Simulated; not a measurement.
# Zn₂P₂O₇: crystal structure

Zn₂P₂O₇ (space group C2/m, No. 12); a = 6.557 Å, b = 8.269 Å, c = 4.518 Å and β = 104.8°. Cell and atoms were relaxed with PBEsol.

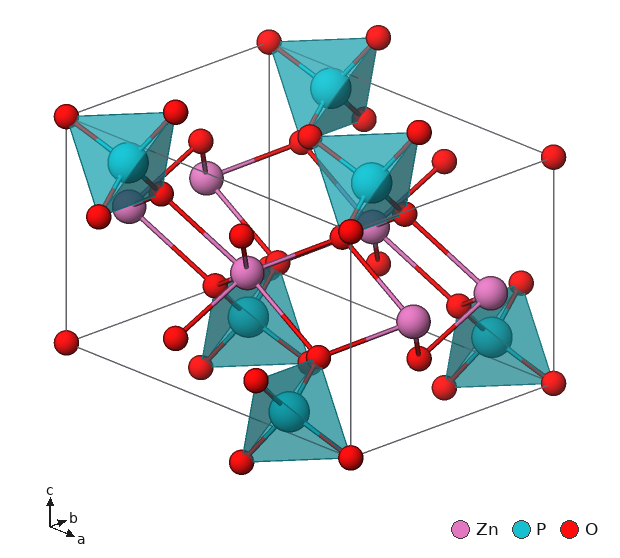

The P atoms sit inside the shaded polyhedra. Thin lines mark the conventional cell. Atoms beyond the cell are drawn where they complete the neighbours of those inside.

Around each Zn lie six O, four at 2.01–2.06 Å and two at 2.30 Å. Each P has four O neighbours, 1.53–1.58 Å away, at the corners of a tetrahedron. The PO₄ tetrahedra share corners with one another. The bonds link all atoms into one three-dimensional net.

With 2 formula units in a cell of 236.8 Å³ the density is 4.27 g/cm³. Whether Zn₂P₂O₇ takes this structure at room conditions isn't tested here.

The run (cell relaxation, PBEsol, Zn2P2O7, 11 atoms, k-mesh 5×5×6, cutoff 420 eV) took 50 s on 4 threads of Arm Neoverse V1, shared host.
